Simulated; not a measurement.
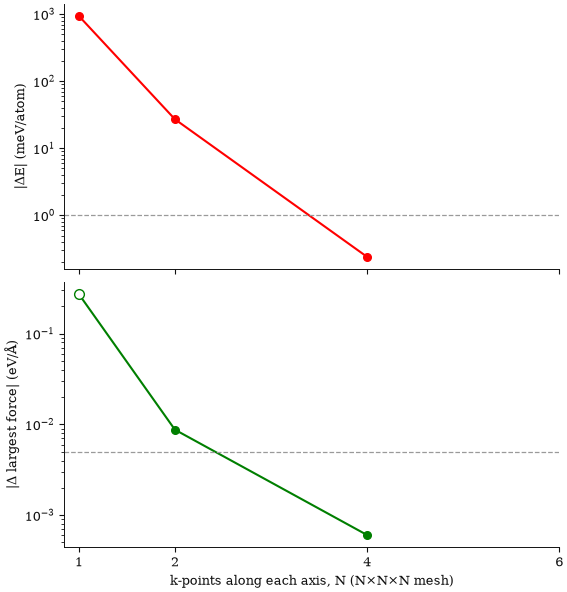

Scan of the k-point mesh.
System: AlGa3N4 (P1, 8 atoms in the cell).
Method: DFT PBE, scalar-relativistic, plane waves, PAW; cutoff 420 eV, Gaussian smearing of 0.02 eV.
ΔE is the free energy less its value at the densest setting, 6×6×6.
Dashed lines or grey bands mark the tolerance: 1 meV/atom and 0.005 eV/Å.
On logarithmic panels, open markers lie below the reference value and filled ones above.
The atoms sit off their equilibrium sites.

Q: What is enough for the free energy to 1 meV/atom?

A: The free energy is within 1 meV/atom of the densest setting's value from 4×4×4 on. It is off by 940 meV/atom at 1×1×1 and 27 meV/atom at 2×2×2 (always above it). The system has a gap, so the error falls steeply with the mesh.

Q: And the largest force, to 0.005 eV/Å?

A: The largest force is within 0.005 eV/Å of the densest setting's value from 4×4×4 on. It is off by 0.27 eV/Å at 1×1×1 and 0.0087 eV/Å at 2×2×2 (on both sides of it).

Time and hardware: 4 timed runs behind this (PBE single point; inputs of 8 atoms) took 0.97 to 15 s of wall time each, on 2 threads of Intel Xeon at 2.7 GHz. The hosts were shared, so the times are rough. The program was a development build.
